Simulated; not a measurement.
# Pt: single-point calculation

- system: Pt (slab, 5 atoms in the cell)
- method: DFT, LDA, plane waves, PAW, no spin polarisation

The structure derives from a Materials Project entry. Figures and captions count atoms from 1; the log counts them from 0 in places.

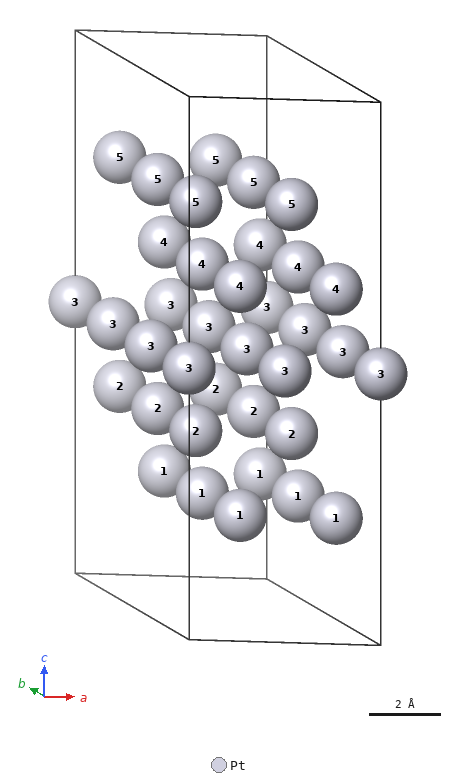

The input geometry (spheres-only view of the 2 × 3 repeat of the cell, with the vacuum cut short, seen slightly off an axis; atoms are numbered from 1 in the order of the input).

**The input**
```yaml
crystal:
  lattice:
    - [2.7532983195, 0.0, 0.0]
    - [-1.3766491598, 2.3844262889, 0.0]
    - [0.0, 0.0, 23.9922346567]
  atoms:
    - { symbol: Pt, position: [0.6666666667, 0.3333333333, 0.312601144] }
    - { symbol: Pt, position: [0.3333333333, 0.6666666667, 0.406300572] }
    - { symbol: Pt, position: [0.0, 0.0, 0.5] }
    - { symbol: Pt, position: [0.6666666667, 0.3333333333, 0.593699428] }
    - { symbol: Pt, position: [0.3333333333, 0.6666666667, 0.687398856] }
kpoints:
  mp_grid: { grid: [15, 15, 1] }
hamiltonian:
  xc: lda
  pseudopotentials: { kind: paw, source: dft }
scf:
  occupations: { method: gaussian, width: 0.1 }
output:
  forces: true
  eigenvalues: true
  stress: true
efield:
  axis: 3
  dipole_correction: true
  ramp_width: 0.04
```

Command:
```bash
dft run input.yaml --threads 4 --pin off --max-ram 8192MiB --backend cpu --events-out ev --progress --plain --runs-dir out
```

**The program's output**
```
Engine: dft, aarch64-unknown-linux-gnu
Pseudopotentials: kind: paw
Pseudopotential: Pt, paw, valence charge 18, recommended cutoff 570 eV (normal), Pt.paw
Functional definition: SPW92
  exchange = slater_x
  correlation = pw_c
Crystal: 5 atoms, lattice volume = 157.510 Å³
Basis set: ecut = 570 eV, 4965 PW (Γ)
Bands: 54, of which v1, the nominal top of the filled ones, is band 45 counted from 1 (44 counted from 0)
Symmetry: 6 space group operations
k-points: 27 of 225 (time reversal used)
Non-local potential: Pt, projectors of the file, l = 0: 2, l = 1: 2, l = 2: 2, l = 3: 2
PAW form: soft (Blöchl's): semilocal exchange-correlation on the pseudo side does not see the compensation charge
PAW frozen core: Pt, regenerated for the run's functional, and the local potential with it (the file was generated under x = pbe(κ = 0.804, μ = 0.2195149727645171), c = pbe(β = 0.06672455060314922))
PAW one-centre angular grid: Pt, 590 points (default); XC on 64 Gauss nodes
Initial density: superposition of atomic densities (neutral atoms: chi_scale 0, normalization atom)
Initial wavefunctions: pseudopotential atomic-orbital guess
Functional: x = slater, c = lda
SCF iter   1: F=—  HF=-61361.772457 eV  |F-HF|=—  |Δ(HF+E_count)|=         —  Δρ=6.94e-2  dr2=9.65e0  ethr=3.10e-3  p=0.000 e·Å  D=5.93e-14 V/Å  ΔV_dip=-0.00 eV  dr2_dipole=5.31e-8  V_vac-E_F(+/−)=4.89/4.89 eV  ⟨swp⟩=8.0  Hψ=5866  notcnv=0  defer=5
efield: sawtooth ramp at fractional position 0.9800 (placed from the atoms, in the widest stretch of the axis that holds none; the zero of the levels goes with the place), width 0.0400; the density the first Hamiltonian is built on has a dipole p = 0.000 e·Å; the dipole correction subtracts the counter field D = 5.93e-14 V/Å, which shifts the + side's vacuum level by -0.00 eV against the − side's; the planar-averaged density in the ramp window peaks in size at 2.2e-6 e/Å³
preconditioner: auto → LDOS  [metal: Δε(μ)=0.028 eV  Ē_g=7.617 eV  σ=0.100 eV  W_gap=0.16  n_scr=18 (ndim 8)  ℏωp=20.9 eV  f_vac=0.485  D(μ)=9.32/eV (n_scr^D=114)  β→1.0]
SCF iter   2: F=—  HF=-61359.665044 eV  |F-HF|=—  |Δ(HF+E_count)|=    2.11e0  Δρ=2.27e-2  dr2=1.14e0  ethr=3.10e-3  p=0.000 e·Å  D=3.52e-5 V/Å  ΔV_dip=-0.00 eV  dr2_dipole=1.69e-6  V_vac-E_F(+/−)=5.95/5.95 eV  ⟨swp⟩=2.5  Hψ=3126  notcnv=0  defer=65
SCF iter   3: F=—  HF=-61359.627498 eV  |F-HF|=—  |Δ(HF+E_count)|=   3.75e-2  Δρ=1.24e-2  dr2=4.59e-1  ethr=1.27e-3  p=0.000 e·Å  D=2.45e-5 V/Å  ΔV_dip=-0.00 eV  dr2_dipole=5.51e-7  V_vac-E_F(+/−)=5.90/5.91 eV  ⟨swp⟩=2.9  Hψ=2781  notcnv=0  defer=65
SCF iter   4: F=—  HF=-61359.583365 eV  |F-HF|=—  |Δ(HF+E_count)|=   4.41e-2  Δρ=3.30e-3  dr2=5.57e-2  ethr=5.10e-4  p=0.000 e·Å  D=9.69e-6 V/Å  ΔV_dip=-0.00 eV  dr2_dipole=2.02e-7  V_vac-E_F(+/−)=6.04/6.04 eV  ⟨swp⟩=2.8  Hψ=2296  notcnv=0  defer=65
SCF iter   5: F=—  HF=-61359.580141 eV  |F-HF|=—  |Δ(HF+E_count)|=   3.22e-3  Δρ=1.20e-3  dr2=1.37e-2  ethr=6.19e-5  p=0.000 e·Å  D=5.66e-7 V/Å  ΔV_dip=-0.00 eV  dr2_dipole=4.11e-9  V_vac-E_F(+/−)=6.05/6.05 eV  ⟨swp⟩=2.0  Hψ=1901  notcnv=0  defer=66
SCF iter   6: F=—  HF=-61359.579729 eV  |F-HF|=—  |Δ(HF+E_count)|=   4.11e-4  Δρ=3.41e-4  dr2=1.34e-4  ethr=1.52e-5  p=-0.000 e·Å  D=-8.38e-7 V/Å  ΔV_dip=0.00 eV  dr2_dipole=3.80e-9  V_vac-E_F(+/−)=6.06/6.06 eV  ⟨swp⟩=1.7  Hψ=1650  notcnv=0  defer=66
SCF iter   7: F=—  HF=-61359.579794 eV  |F-HF|=—  |Δ(HF+E_count)|=   6.42e-5  Δρ=8.01e-5  dr2=1.12e-5  ethr=1.48e-7  p=-0.000 e·Å  D=-6.35e-7 V/Å  ΔV_dip=0.00 eV  dr2_dipole=3.13e-10  V_vac-E_F(+/−)=6.05/6.05 eV  ⟨swp⟩=2.6  Hψ=2446  notcnv=0  defer=66
SCF iter   8: F=—  HF=-61359.579747 eV  |F-HF|=—  |Δ(HF+E_count)|=   4.70e-5  Δρ=2.70e-5  dr2=2.97e-6  ethr=1.24e-8  p=-0.000 e·Å  D=-2.04e-7 V/Å  ΔV_dip=0.00 eV  dr2_dipole=9.24e-11  V_vac-E_F(+/−)=6.05/6.05 eV  ⟨swp⟩=2.6  Hψ=2578  notcnv=0  defer=66
SCF iter   9: F=—  HF=-61359.579747 eV  |F-HF|=—  |Δ(HF+E_count)|=   3.11e-7  Δρ=1.50e-5  dr2=9.25e-7  ethr=3.30e-9  p=-0.000 e·Å  D=-4.40e-8 V/Å  ΔV_dip=0.00 eV  dr2_dipole=5.44e-14  V_vac-E_F(+/−)=6.05/6.05 eV  ⟨swp⟩=1.4  Hψ=1611  notcnv=0  defer=66
SCF iter  10: F=—  HF=-61359.579747 eV  |F-HF|=—  |Δ(HF+E_count)|=   4.35e-8  Δρ=7.46e-6  dr2=2.09e-7  ethr=1.03e-9  p=0.000 e·Å  D=2.73e-8 V/Å  ΔV_dip=-0.00 eV  dr2_dipole=2.97e-13  V_vac-E_F(+/−)=6.05/6.05 eV  ⟨swp⟩=1.3  Hψ=1510  notcnv=0  defer=66
SCF iter  11: F=-61359.579747 eV  HF=-61359.579747 eV  |F-HF|=8.43e-9  |Δ(HF+E_count)|=   1.77e-8  Δρ=2.05e-6  dr2=1.83e-8  ethr=1.11e-10  p=0.000 e·Å  D=3.11e-8 V/Å  ΔV_dip=-0.00 eV  dr2_dipole=9.15e-13  V_vac-E_F(+/−)=6.05/6.05 eV  ⟨swp⟩=14.4  Hψ=6945  notcnv=0
SCF 1 converged in 11 iterations: F = -61359.579747 eV  dr2 = 1.83e-8
  greatest PAW one-centre occupation: 0.995 electrons in one spin orbital (limit 2), on the Pt atom at site 2 (counted from 0), in its partial waves of l = 0
```

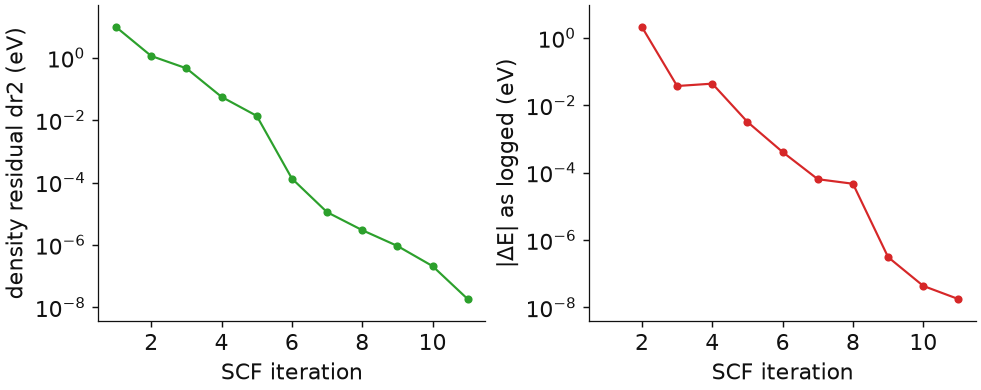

Convergence of the self-consistent field: density residual dr2 and size of the energy change against the SCF iteration. The residual falls at every step.

```
SCF converged after 11 iterations
Free energy (F): -61359.579747 eV
Harris-Foulkes:  -61359.579747 eV  (|F-HF|=8.43e-9)
Internal energy: -61359.518155 eV  (E = F + TS)
E sigma→0 (E₀):  -61359.548951 eV
Entropy (-TS):   -0.061592 eV (-12.318 meV/atom)
Fermi energy:    7.900332 eV
Dipole field:    D = -0.000001 V/Å  (p = -0.000001 e·Å, saw-weighted, corrected)
Work function:   Φ+ = 6.0520 eV   Φ− = 6.0519 eV
Levels:          The Fermi level and band energies are counted from a zero that moves with the ramp; work functions are not
--- Per-component energies (eV) ---
  E_band       = -2026.389774
  E_kinetic    = 3814.048715
  E_local      = -139188.576731  (includes V_loc(G=0)·N_el)
  E_nonlocal   = 3245.776575
  E_hartree    = 66479.877646
  E_xc         = -1814.210514
  E_vxc        = -1662.649293  (∫ρ·V_xc dr)
  E_paw        = -45450.603382  (= ΣΔE_a)
  E_vpaw       = -1194.765185  (= ΣTr[D̂ρ^β])
  E_aug_tail   = -0.002043  (compensation charges beyond the density's cutoff)
  E_efield     = 0.000000  (sawtooth field / dipole correction)
  E_vefield    = 0.000000  (∫n·V_field dr)
  E_ewald      = 51551.851283
  E_core_change = 2.320296  (= ΣΔE_core)
  E_smearing   = -0.061592  (= −TS)
  E_closure    = 0.000000  (closes the sum)
  Σ components = -61359.579747   (vs F -61359.579747, Δ=0.00e0)
--- Forces (eV/Å), atoms counted from 1 ---
  atom   1  Pt    -0.00000000    -0.00000000    -0.13052981
  atom   2  Pt     0.00000000    -0.00000000     0.25809072
  atom   3  Pt     0.00000000     0.00000000     0.00000004
  atom   4  Pt    -0.00000000     0.00000000    -0.25809068
  atom   5  Pt     0.00000000     0.00000000     0.13053007
  max |Σ_I F_I| component: 3.35e-7 eV/Å
--- Stress (GPa, compression-positive) ---
       -5.035391       0.000000      -0.000000
        0.000000      -5.035391       0.000000
       -0.000000       0.000000       0.013805
  P = ⅓ Tr σ = -3.3523 GPa (-33.523 kbar)
--- Band table (eV; the first three rows and the last of 27) ---
  k-point 0: bands = ["-90.8915", "-90.8262", "-90.8236", "-90.3591", "-90.3591", "-45.1178", "-44.9144", "-44.7560", "-44.7469", "-44.7469", "-44.6799", "-44.6799", "-44.6693", "-44.6693", "-44.2969", "-44.2969", "-44.2969", "-44.2969", "-44.1755", "-44.1739", "-2.2801", "-1.2622", "-0.1553", "0.4779", "0.5297", "3.7577", "3.8648", "3.9801", "3.9801", "4.0811", "4.0811", "4.2392", "4.2392", "4.3177", "4.6523", "4.6523", "4.6902", "4.6902", "5.3391", "6.1850", "6.1850", "6.3614", "6.3614", "6.8644", "6.8644", "7.5553", "7.5553", "7.5971", "7.9052", "7.9052", "8.2778", "13.5624", "13.9301", "14.6849"]
  k-point 1: bands = ["-90.8903", "-90.8252", "-90.8226", "-90.3580", "-90.3580", "-45.1125", "-44.9145", "-44.7634", "-44.7590", "-44.7518", "-44.6933", "-44.6869", "-44.6842", "-44.6730", "-44.3138", "-44.3137", "-44.3011", "-44.3011", "-44.1738", "-44.1723", "-2.1188", "-1.1049", "0.0042", "0.6301", "0.6899", "3.6343", "3.6899", "3.8710", "4.1005", "4.1320", "4.1463", "4.1655", "4.3218", "4.3600", "4.6021", "4.6490", "4.7530", "4.8076", "5.1034", "6.0286", "6.0492", "6.4050", "6.4129", "6.7710", "6.8671", "6.9948", "7.3819", "7.5584", "7.9153", "8.4500", "9.2490", "13.6601", "14.0514", "14.7583"]
  k-point 2: bands = ["-90.8871", "-90.8221", "-90.8199", "-90.3551", "-90.3550", "-45.0976", "-44.9189", "-44.8019", "-44.7796", "-44.7655", "-44.7384", "-44.7203", "-44.6963", "-44.6835", "-44.3611", "-44.3609", "-44.3128", "-44.3128", "-44.1690", "-44.1681", "-1.6549", "-0.6614", "0.4449", "1.0467", "1.1329", "3.2400", "3.4446", "3.5942", "3.8919", "4.0341", "4.2874", "4.3783", "4.4499", "4.4722", "4.6325", "4.7112", "4.7455", "5.0138", "5.1476", "5.7103", "5.8826", "6.1349", "6.3032", "6.4027", "6.8157", "6.8750", "7.5626", "7.8612", "7.9416", "9.3563", "10.5026", "13.9356", "14.4145", "14.9824"]
  k-point 26: bands = ["-90.8613", "-90.7984", "-90.7984", "-90.3316", "-90.3316", "-45.0537", "-45.0537", "-45.0376", "-44.9595", "-44.9501", "-44.9501", "-44.8243", "-44.8243", "-44.8243", "-44.5688", "-44.5684", "-44.5533", "-44.5533", "-44.1361", "-44.1361", "2.0278", "2.0571", "2.0571", "2.6111", "2.6111", "2.6921", "2.9069", "3.1482", "3.1482", "3.8096", "4.0304", "4.0304", "4.7644", "4.8047", "4.8556", "4.8556", "5.7723", "5.7723", "6.0881", "6.2965", "7.3144", "7.3144", "7.5570", "7.6607", "7.6607", "12.6018", "12.6018", "12.7253", "13.4223", "13.4223", "14.4799", "15.0247", "15.0247", "16.1595"]
```

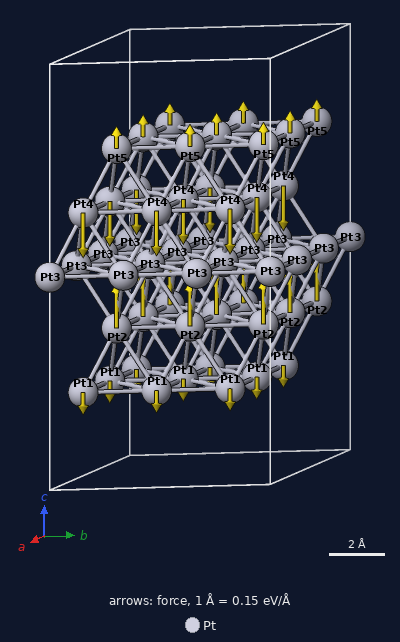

Forces on the atoms as yellow arrows (ball-and-stick view of the 3 × 3 repeat of the cell, with the vacuum cut short, seen slightly off an axis; atoms are numbered from 1 in the order of the input). The largest act on Pt2, Pt4 (0.26 eV/Å); Pt1, Pt5 (0.13 eV/Å). The geometry is not a stationary point of this energy.

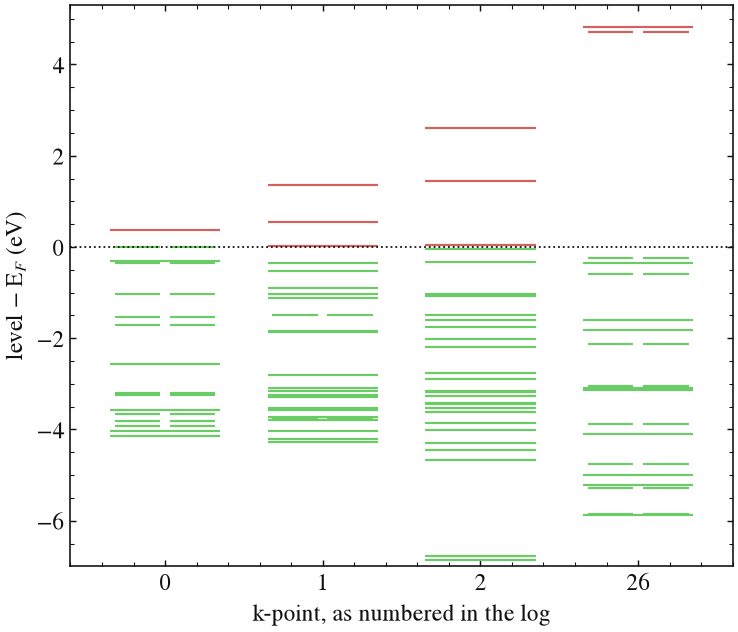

Kohn–Sham levels near the Fermi level (dotted) at the few k-points that the log prints; levels within 0.02 eV of each other stand side by side. The system is metallic on the full mesh.

**Results in brief**

```tsv
quantity	value
outcome	converged
electrons treated	90
free energy	−61359.5797 eV
Fermi energy	7.900 eV
gap on the k-point mesh	none (metallic)
largest force (length of the vector)	0.258 eV/Å
hardware	4 threads of Arm Neoverse V2, 24 GiB of memory available, shared host
wall time	7.9 s (CPU time 31 s)
peak memory	0.65 GiB
```

Settings chosen away from the usual ones: hamiltonian.pseudopotentials set to {"kind": "paw", "source": "dft"}; basis.ecutwfc removed. Spin–orbit coupling is left out, which matters for Pt.
